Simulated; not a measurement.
**Charge state 0 of H_I in NaI (Fm-3m)**

One charge state (0) of a hydrogen on a lattice site in NaI (Fm-3m), run in a cell of 54 host atoms with 1 I taken out and 1 H put in.

Main program and level: unnamed code; plane-wave PAW DFT, PBEsol; relaxation and single points of a defect supercell.

## (1) The starting structure

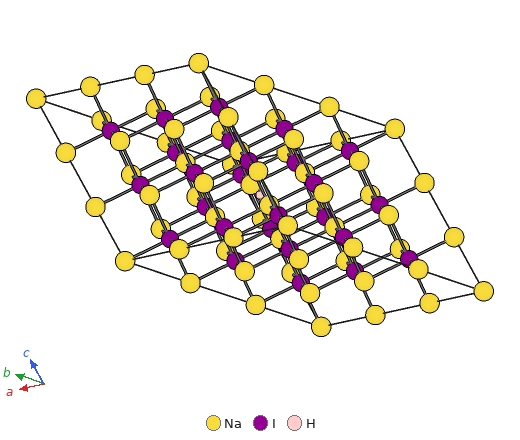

The starting structure, seen from a free direction (sodium yellow, iodine purple, hydrogen pink). Bonds to atoms that aren't drawn are left out. Some periodic images of atoms are drawn too.

The cell holds 54 atoms: 27 Na, 26 I and 1 H. Its edges and angles: a = 13.582 Å, b = 13.582 Å, c = 13.582 Å, α = 60.0°, β = 60.0°, γ = 60.0°. It derives from NaI (space group Fm-3m). Nearest the centre at fractional (0.500, 0.500, 0.500): H28 at 0.00 Å, Na51 at 3.20 Å, Na47 at 3.20 Å, Na35 at 3.20 Å, Na45 at 3.20 Å, Na29 at 3.20 Å, Na33 at 3.20 Å, I26 at 4.53 Å.

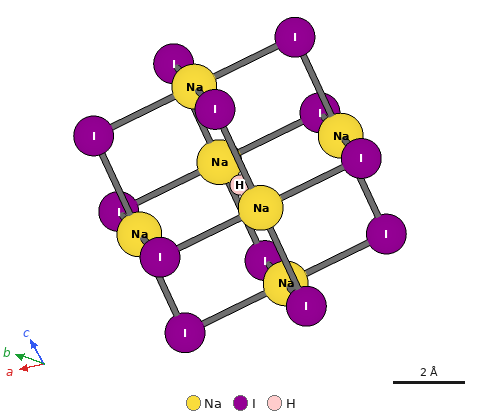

The atoms within 5 Å of the centre.

Structure file:

```xyz
54
Lattice="0.0000 9.6039 9.6039 9.6039 0.0000 9.6039 9.6039 9.6039 0.0000" Properties=species:S:1:pos:R:3 pbc="T T T"
Na    0.0000    0.0000    0.0000
I     3.2013    3.2013    3.2013
Na    3.2013    3.2013    0.0000
I     6.4026    6.4026    3.2013
Na    6.4026    6.4026    0.0000
I     9.6039    9.6039    3.2013
Na    3.2013    0.0000    3.2013
I     6.4026    3.2013    6.4026
Na    6.4026    3.2013    3.2013
I     9.6039    6.4026    6.4026
Na    9.6039    6.4026    3.2013
I    12.8052    9.6039    6.4026
Na    6.4026    0.0000    6.4026
I     9.6039    3.2013    9.6039
Na    9.6039    3.2013    6.4026
I    12.8052    6.4026    9.6039
Na   12.8052    6.4026    6.4026
I    16.0065    9.6039    9.6039
Na    0.0000    3.2013    3.2013
I     3.2013    6.4026    6.4026
Na    3.2013    6.4026    3.2013
I     6.4026    9.6039    6.4026
Na    6.4026    9.6039    3.2013
I     9.6039   12.8052    6.4026
Na    3.2013    3.2013    6.4026
I     6.4026    6.4026    9.6039
Na    6.4026    6.4026    6.4026
H     9.6039    9.6039    9.6039
Na    9.6039    9.6039    6.4026
I    12.8052   12.8052    9.6039
Na    6.4026    3.2013    9.6039
I     9.6039    6.4026   12.8052
Na    9.6039    6.4026    9.6039
I    12.8052    9.6039   12.8052
Na   12.8052    9.6039    9.6039
I    16.0065   12.8052   12.8052
Na    0.0000    6.4026    6.4026
I     3.2013    9.6039    9.6039
Na    3.2013    9.6039    6.4026
I     6.4026   12.8052    9.6039
Na    6.4026   12.8052    6.4026
I     9.6039   16.0065    9.6039
Na    3.2013    6.4026    9.6039
I     6.4026    9.6039   12.8052
Na    6.4026    9.6039    9.6039
I     9.6039   12.8052   12.8052
Na    9.6039   12.8052    9.6039
I    12.8052   16.0065   12.8052
Na    6.4026    6.4026   12.8052
I     9.6039    9.6039   16.0065
Na    9.6039    9.6039   12.8052
I    12.8052   12.8052   16.0065
Na   12.8052   12.8052   12.8052
I    16.0065   16.0065   16.0065
```

Screening for the image-charge correction: ε∞ = 3.48, ε0 = 7.34, from a response run on this crystal (DFPT, PBEsol) at that run's own cell.

The cell's shortest repeat is 13.6 Å.

## (2) Geometry, PBEsol

Random displacements of about 0.05 Å break the site symmetry at the start, so that the relaxation can reach a distorted minimum if there is one. Forces are taken at one point at (¼, ¼, ¼).

File q0.relax/input.yaml:

```yaml
crystal:
  lattice:
    - [0.0, 3.20130261, 3.20130261]
    - [3.20130261, 0.0, 3.20130261]
    - [3.20130261, 3.20130261, 0.0]
  atoms:
    - { symbol: Na, position: [0.0, 0.0, 0.0] }
    - { symbol: I, position: [0.5, 0.5, 0.5] }
  supercell: [3, 3, 3]
  defects: [{ substitution: { at: 27, symbol: H } }]
basis:
  ecutwfc: 420
  xc_grid: 2
hamiltonian:
  xc: pbesol
  pseudopotentials: { kind: paw, paw: { folder: soft_1 }, xc_functional: pbe }
kpoints:
  mp_grid: { grid: [1, 1, 1], shift: [0.25, 0.25, 0.25] }
scf:
  occupations: { method: fixed }
  max_iter: 100
output:
  forces: true
  charged_corrections: { epsilon: 3.48, static_epsilon: 7.34 }
relax:
  f_tol: 0.02
  max_steps: 80
  random_displacement: { amplitude: 0.05, seed: 5101 }
checkpoint:
  write: "../q0.relax.run"
  compress: false
  write_wavefunctions: true
  write_every: 100000
```

The run is started by

```bash
> dft run input.yaml --threads 4 --pin off --max-ram 15073MiB --backend cpu --events-out ev --progress --plain --runs-dir out
```

Numbers of over 12 decimals in the logs are rounded to 6 here.

What it wrote:

```text
[... repeated set-up lines and file paths are left out, and long positions are rounded to six places ...]
Engine: dft, aarch64-unknown-linux-gnu
Pseudopotentials: kind: paw
Pseudopotential: Na, paw, valence charge 9, recommended cutoff 420 eV (normal), soft_1/Na.paw
Pseudopotential: I, paw, valence charge 17, recommended cutoff 420 eV (normal), soft_1/I.paw
Pseudopotential: H, paw, valence charge 1, recommended cutoff 420 eV (normal), soft_1/H.paw
Functional definition: PBEsol
  exchange = pbesol_x
  correlation = pbesol_c
Crystal: 54 atoms, lattice volume = 1771.634 Å³
Basis set: ecut = 420 eV, 34621 PW (Γ), exchange–correlation on 192×192×192 points (8 copies of the dense FFT grid, shifted against one another)
Bands: 412, of which v1, the nominal top of the filled ones, is band 343 counted from 1 (342 counted from 0)
Symmetry: 1 space group operations
k-points: 1
Non-local potential: Na, projectors of the file, l = 0: 3, l = 1: 2, l = 2: 1
Non-local potential: I, projectors of the file, l = 0: 2, l = 1: 2, l = 2: 2, l = 3: 1
Non-local potential: H, projectors of the file, l = 0: 2, l = 1: 1
PAW form: soft (Blöchl's): semilocal exchange-correlation on the pseudo side does not see the compensation charge
PAW frozen core: Na, regenerated for the run's functional, and the local potential with it (the file was generated under x = pbe(κ = 0.804, μ = 0.219515), c = pbe(β = 0.066725))
PAW frozen core: I, regenerated for the run's functional, and the local potential with it (the file was generated under x = pbe(κ = 0.804, μ = 0.219515), c = pbe(β = 0.066725))
PAW one-centre angular grid: Na, 110 points (default); XC on 64 Gauss nodes
PAW one-centre angular grid: I, 590 points (default); XC on 64 Gauss nodes
PAW one-centre angular grid: H, 110 points (default); XC on 64 Gauss nodes
Initial density: superposition of atomic densities (chi_scale 0.1, normalization cell), built separately for each of the 2 bonded fragments (scf.initial_density.interfragment_charge_transfer: auto; true builds it for the cell as a whole; [...]
Initial wavefunctions: pseudopotential atomic-orbital guess
Functional: x = pbesol(κ = 0.804, μ = 0.123457), c = pbesol(β = 0.046)
SCF iter   1: F=—  HF=-233203.333009 eV  |F-HF|=—  |Δ(HF+E_count)|=         —  Δρ=6.12e-2  dr2=6.90e1  ethr=3.10e-3  ⟨swp⟩=5.0  Hψ=1111  notcnv=0  defer=62
preconditioner: auto → Resta (q_TF=auto, 2.329 Å⁻¹)  ε∞=3.0  [insulator: Δε(μ)=2.672 eV  Ē_g=9.066 eV  n_scr=338 (ndim 8)  ℏωp=12.8 eV  f_vac=0.013  ε∞_Penn≈3.0]
SCF iter   2: F=—  HF=-233174.980998 eV  |F-HF|=—  |Δ(HF+E_count)|=    2.84e1  Δρ=2.03e-2  dr2=1.07e1  ethr=3.10e-3  ⟨swp⟩=3.0  Hψ=815  notcnv=0  defer=62
SCF iter   3: F=—  HF=-233170.751066 eV  |F-HF|=—  |Δ(HF+E_count)|=    4.23e0  Δρ=5.83e-3  dr2=8.95e-1  ethr=1.55e-3  ⟨swp⟩=3.0  Hψ=651  notcnv=0  defer=67
SCF iter   4: F=—  HF=-233170.525280 eV  |F-HF|=—  |Δ(HF+E_count)|=   2.26e-1  Δρ=1.24e-3  dr2=5.06e-2  ethr=1.30e-4  ⟨swp⟩=3.0  Hψ=538  notcnv=0  defer=67
SCF iter   5: F=—  HF=-233170.528048 eV  |F-HF|=—  |Δ(HF+E_count)|=   2.77e-3  Δρ=4.70e-4  dr2=3.94e-3  ethr=7.37e-6  ⟨swp⟩=4.0  Hψ=799  notcnv=0  defer=67
SCF iter   6: F=—  HF=-233170.527807 eV  |F-HF|=—  |Δ(HF+E_count)|=   2.41e-4  Δρ=1.16e-4  dr2=3.21e-4  ethr=5.74e-7  ⟨swp⟩=2.0  Hψ=757  notcnv=0  defer=67
SCF iter   7: F=—  HF=-233170.528209 eV  |F-HF|=—  |Δ(HF+E_count)|=   4.02e-4  Δρ=3.28e-5  dr2=2.70e-5  ethr=4.68e-8  ⟨swp⟩=2.0  Hψ=453  notcnv=0  defer=67
SCF iter   8: F=-233170.528229 eV  HF=-233170.528227 eV  |F-HF|=2.34e-6  |Δ(HF+E_count)|=   1.75e-5  Δρ=8.12e-6  dr2=1.18e-6  ethr=1.46e-9  ⟨swp⟩=5.0  Hψ=1259  notcnv=0
SCF 1 converged in 8 iterations: F = -233170.528229 eV  dr2 = 1.18e-6
  greatest PAW one-centre occupation: 0.999 electrons in one spin orbital (limit 2), on the Na atom at site 28 (counted from 0), in its partial waves of l = 0
relax step   1: F+E_penalty+E_count = -233170.52822920 eV  Δ(F+E_penalty+E_count) = +0.000e0 eV  max|allowed force component| = 2.967e-1 eV/Å  Δτ_max = 0.0000 Å  (8 SCF iters, dr2 threshold 1.00e-5 eV, accepted)
[... the SCF cycles and remarks between the steps are left out from here to the last step ...]
relax step   2: F+E_penalty+E_count = -233170.77419941 eV  Δ(F+E_penalty+E_count) = -2.460e-1 eV  max|allowed force component| = 1.524e-1 eV/Å  Δτ_max = 0.1672 Å  (6 SCF iters, dr2 threshold 5.50e-6 eV, accepted)
relax step   3: F+E_penalty+E_count = -233170.86637629 eV  Δ(F+E_penalty+E_count) = -9.218e-2 eV  max|allowed force component| = 4.238e-2 eV/Å  Δτ_max = 0.1639 Å  (6 SCF iters, dr2 threshold 1.45e-6 eV, accepted)
relax step   4: F+E_penalty+E_count = -233170.87186633 eV  Δ(F+E_penalty+E_count) = -5.490e-3 eV  max|allowed force component| = 1.890e-2 eV/Å  Δτ_max = 0.0321 Å  (6 SCF iters, accepted)
relax step   5: F+E_penalty+E_count = -233170.87279322 eV  Δ(F+E_penalty+E_count) = -9.269e-4 eV  max|allowed force component| = 1.827e-2 eV/Å  Δτ_max = 0.0131 Å  (5 SCF iters, accepted)
relax step   6: F+E_penalty+E_count = -233170.87482602 eV  Δ(F+E_penalty+E_count) = -2.033e-3 eV  max|allowed force component| = 3.253e-2 eV/Å  Δτ_max = 0.0441 Å  (6 SCF iters, accepted)
relax step   7: F+E_penalty+E_count = -233170.87793969 eV  Δ(F+E_penalty+E_count) = -3.114e-3 eV  max|allowed force component| = 3.960e-2 eV/Å  Δτ_max = 0.0368 Å  (5 SCF iters, dr2 threshold 9.90e-7 eV, accepted)
relax step   8: F+E_penalty+E_count = -233170.89542255 eV  Δ(F+E_penalty+E_count) = -1.748e-2 eV  max|allowed force component| = 7.193e-2 eV/Å  Δτ_max = 0.1950 Å  (6 SCF iters, dr2 threshold 1.57e-6 eV, accepted)
relax step   9: F+E_penalty+E_count = -233170.90380658 eV  Δ(F+E_penalty+E_count) = -8.384e-3 eV  max|allowed force component| = 1.512e-1 eV/Å  Δτ_max = 0.1950 Å  (6 SCF iters, dr2 threshold 5.17e-6 eV, accepted)
relax step  10: F+E_penalty+E_count = -233170.91929613 eV  Δ(F+E_penalty+E_count) = -1.549e-2 eV  max|allowed force component| = 7.534e-2 eV/Å  Δτ_max = 0.1034 Å  (5 SCF iters, dr2 threshold 2.29e-5 eV, accepted)
relax step  11: F+E_penalty+E_count = -233170.94244005 eV  Δ(F+E_penalty+E_count) = -2.314e-2 eV  max|allowed force component| = 2.124e-2 eV/Å  Δτ_max = 0.1696 Å  (6 SCF iters, dr2 threshold 1.41e-6 eV, accepted)
relax step  12: F+E_penalty+E_count = -233170.94016223 eV  Δ(F+E_penalty+E_count) = +2.278e-3 eV  max|allowed force component| = 7.354e-2 eV/Å  Δτ_max = 0.1248 Å  (7 SCF iters, rejected (line search))
relax step  13: F+E_penalty+E_count = -233170.94353616 eV  Δ(F+E_penalty+E_count) = -1.096e-3 eV  max|allowed force component| = 1.128e-2 eV/Å  Δτ_max = 0.0618 Å  (6 SCF iters, accepted)
SCF iter   1: F=—  HF=-233170.947081 eV  |F-HF|=—  |Δ(HF+E_count)|=         —  Δρ=5.38e-4  dr2=4.01e-3  ethr=7.78e-6  ⟨swp⟩=6.0  Hψ=730  notcnv=0  defer=67
SCF iter   2: F=—  HF=-233170.945831 eV  |F-HF|=—  |Δ(HF+E_count)|=   1.25e-3  Δρ=2.85e-4  dr2=1.08e-3  ethr=5.84e-7  ⟨swp⟩=2.0  Hψ=565  notcnv=0  defer=67
SCF iter   3: F=—  HF=-233170.945365 eV  |F-HF|=—  |Δ(HF+E_count)|=   4.66e-4  Δρ=2.10e-5  dr2=1.09e-5  ethr=1.57e-7  ⟨swp⟩=2.0  Hψ=670  notcnv=0  defer=67
SCF iter   4: F=—  HF=-233170.944095 eV  |F-HF|=—  |Δ(HF+E_count)|=   1.27e-3  Δρ=8.76e-6  dr2=1.41e-6  ethr=1.58e-9  ⟨swp⟩=3.0  Hψ=606  notcnv=0  defer=67
SCF iter   5: F=—  HF=-233170.944095 eV  |F-HF|=—  |Δ(HF+E_count)|=   5.56e-7  Δρ=1.95e-6  dr2=1.40e-7  ethr=2.06e-10  ⟨swp⟩=2.0  Hψ=460  notcnv=0  defer=67
SCF iter   6: F=-233170.944095 eV  HF=-233170.944095 eV  |F-HF|=1.07e-8  |Δ(HF+E_count)|=   3.19e-8  Δρ=5.75e-7  dr2=9.67e-9  ethr=1.46e-11  ⟨swp⟩=4.0  Hψ=1288  notcnv=0
SCF 14 converged in 6 iterations: F = -233170.944095 eV  dr2 = 9.67e-9
relax step  14: F+E_penalty+E_count = -233170.94409531 eV  Δ(F+E_penalty+E_count) = -5.591e-4 eV  max|allowed force component| = 7.066e-3 eV/Å  Δτ_max = 0.0203 Å  (6 SCF iters, accepted)
NSCF: frozen V_eff on 1 k-points
the band table was solved once a step of the walk had ended and its energy, with any forces and stress, was formed, with the checks that follow a solve (1870 applications of the Hamiltonian). They found nothing against the state; [...]
SCF converged after 6 iterations
Free energy (F): -233170.944095 eV
Harris-Foulkes:  -233170.944095 eV  (|F-HF|=1.07e-8)
Internal energy: -233170.944095 eV  (E = F + TS)
E sigma→0 (E₀):  -233170.944095 eV
Fermi energy:    3.347438 eV
--- Per-component energies (eV) ---
  E_band       = -16132.708109
  E_kinetic    = 7226.311351
  E_local      = -97679.101916  (includes V_loc(G=0)·N_el)
  E_nonlocal   = 10615.643908
  E_hartree    = 39565.528681
  E_xc         = -3780.402938
  E_vxc        = -4169.126055  (∫ρ·V_xc dr)
  E_paw        = -129991.018563  (= ΣΔE_a)
  E_vpaw       = -11257.423529  (= ΣTr[D̂ρ^β])
  E_aug_tail   = -0.064317  (compensation charges beyond the density's cutoff)
  E_ewald      = -59140.032568
  E_core_change = 12.192265  (= ΣΔE_core)
  E_smearing   = -0.000000  (= −TS)
  E_closure    = -0.000000  (closes the sum)
  Σ components = -233170.944095   (vs F -233170.944095, Δ=0.00e0)
--- Forces (eV/Å), atoms counted from 1 ---
  atom   1  Na    -0.00108369    -0.00048102     0.00087225
  atom   2  I     -0.00052351     0.00226012    -0.00070096
  [... 9 atoms left out ...]
  atom  12  I     -0.00230042     0.00102858     0.00144890
  [... 15 atoms left out ...]
  atom  28  H      0.00303793     0.00031542    -0.00494161
  atom  29  Na     0.00068524     0.00035177    -0.00152588
  atom  30  I     -0.00216568    -0.00069371     0.00097859
  [... 1 atom left out ...]
  atom  32  I      0.00016621     0.00175617    -0.00093976
  atom  33  Na    -0.00059274    -0.00327878    -0.00083279
  [... 1 atom left out ...]
  atom  35  Na     0.00355682     0.00093918    -0.00143472
  [... 9 atoms left out ...]
  atom  45  Na    -0.00706561    -0.00214092    -0.00090259
  [... 1 atom left out ...]
  atom  47  Na     0.00175765     0.00078918    -0.00089137
  [... 3 atoms left out ...]
  atom  51  Na     0.00058503    -0.00231998     0.00652224
  [... 3 atoms left out ...]
  max |Σ_I F_I| component: 3.04e-5 eV/Å
--- Band table (eV) ---
  k-point 0: bands = ["-47.2890", "-47.2877", "-47.2874", "-47.1480", [... 404 left out ...] "10.8587", "10.9211", "10.9665", "10.9675"]
--- Relaxed structure (14 steps of the walk, 13 accepted, 0 SCFs on fresh bases) ---
  F+E_penalty+E_count = -233170.94409531 eV   max|allowed force component| = 7.066e-3 eV/Å
  atoms:
    - { symbol: Na, position: [-0.014558, 0.004771, 0.004626] }
    - { symbol: I, position: [0.169630, 0.165522, 0.165357] }
    [... 9 atoms left out ...]
    - { symbol: I, position: [0.171186, 0.499643, 0.829481] }
    [... 15 atoms left out ...]
    - { symbol: H, position: [0.561437, 0.479668, 0.479790] }
    - { symbol: Na, position: [0.327873, 0.326284, 0.672944] }
    - { symbol: I, position: [0.500649, 0.500864, 0.828760] }
    [... 1 atom left out ...]
    - { symbol: I, position: [0.500780, 0.828597, 0.169924] }
    - { symbol: Na, position: [0.328015, 0.672824, 0.326416] }
    [... 1 atom left out ...]
    - { symbol: Na, position: [0.328357, 0.672516, 0.672503] }
    [... 9 atoms left out ...]
    - { symbol: Na, position: [0.646045, 0.360317, 0.360590] }
    [... 1 atom left out ...]
    - { symbol: Na, position: [0.646913, 0.359629, 0.634000] }
    [... 3 atoms left out ...]
    - { symbol: Na, position: [0.646393, 0.633389, 0.360416] }
    [... 3 atoms left out ...]
```

The job ended after 6.5 min (4 threads of Arm Neoverse V1, shared host; peak memory 3.9 GiB).

The steps of the relaxation:

```
step  energy less that of the first step (eV)  largest force component (eV/Å)
   1                                   0.0000                          0.2967
   2                                  -0.2460                          0.1524
   3                                  -0.3381                          0.0424
   4                                  -0.3436                          0.0189
   5                                  -0.3446                          0.0183
   6                                  -0.3466                          0.0325
   7                                  -0.3497                          0.0396
   8                                  -0.3672                          0.0719
   9                                  -0.3756                          0.1512
  10                                  -0.3911                          0.0753
  11                                  -0.4142                          0.0212
  12                                  -0.4119                          0.0735
  13                                  -0.4153                          0.0113
  14                                  -0.4159                          0.0071
```

Relaxation step 12 was tried and not accepted.

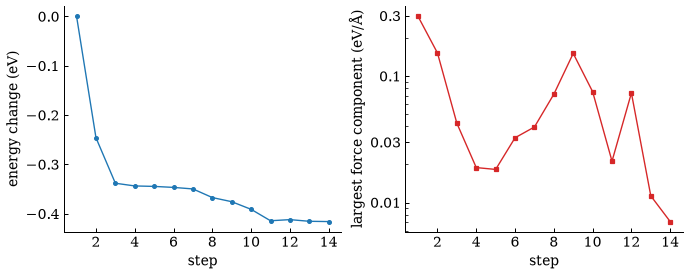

Energy and largest force along the relaxation.

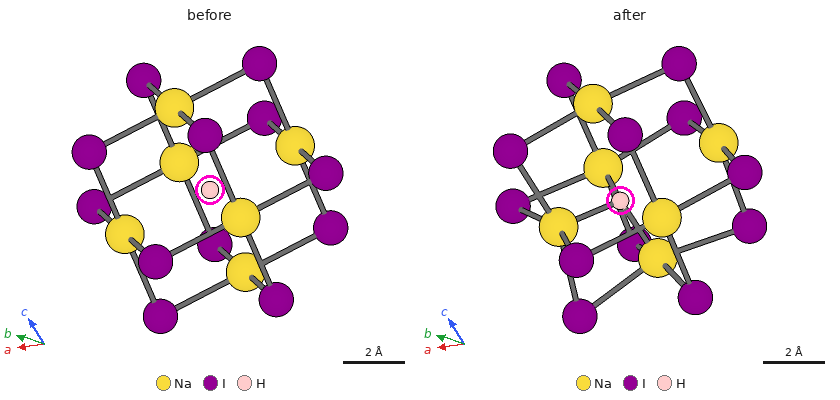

Before and after: the atoms that start within 5 Å of the centre. H28, which moves most, is ringed if it is among them.

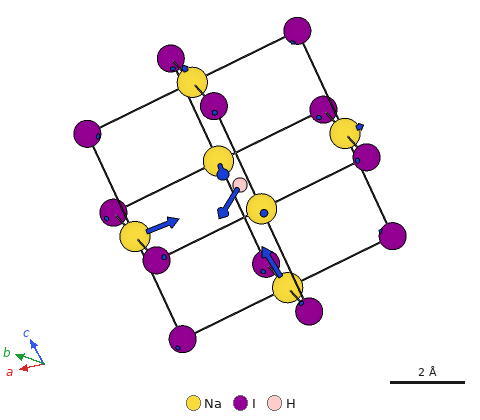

Displacements in the relaxation from the typed sites near the centre, exaggerated, the mean shift taken out; the longest in the cell stands for 0.68 Å.

The atoms that moved most (Å, from the sites as typed, ahead of the random displacement, the mean shift of all atoms taken out):

```
atom      dx      dy      dz  length
 H28  -0.388   0.395   0.394   0.679
Na45   0.522   0.062   0.060   0.530
Na51  -0.058   0.064  -0.516   0.523
Na47  -0.060  -0.505   0.062   0.512
 Na1   0.092  -0.097  -0.095   0.164
Na29  -0.006   0.006  -0.121   0.122
Na33  -0.006  -0.119   0.007   0.119
Na35   0.114   0.007   0.007   0.114
```

The largest force component ends at 0.0071 eV/Å, within the tolerance of 0.02 eV/Å. The energy fell by 0.42 eV, counted from the randomly displaced start.

Neighbours of H28 at the end:

```
atom  distance (Å)
Na45         2.339
Na51         2.339
Na47         2.349
Na35         3.743
Na33         3.754
Na29         3.756
 I44         4.029
 I40         4.030
 I46         4.032
```

[end of part 1 of 2]

[Logs are printed without paths, hosts, clocks, repeated set-up lines and the standing remarks that a program may print on its own settings, such as how far it seeks lower states.]

[Hosts, paths, dates, database ids (printed as entryN), source tags and the programs' standing remarks are cut or masked in the printed files.]

[A defect's name tells the site on which it was built; relaxed atoms can leave that site.]

[For some hosts the program warned that the k-mesh of the response run may be too coarse for force constants and the static dielectric constant; such warnings are not shown here.]
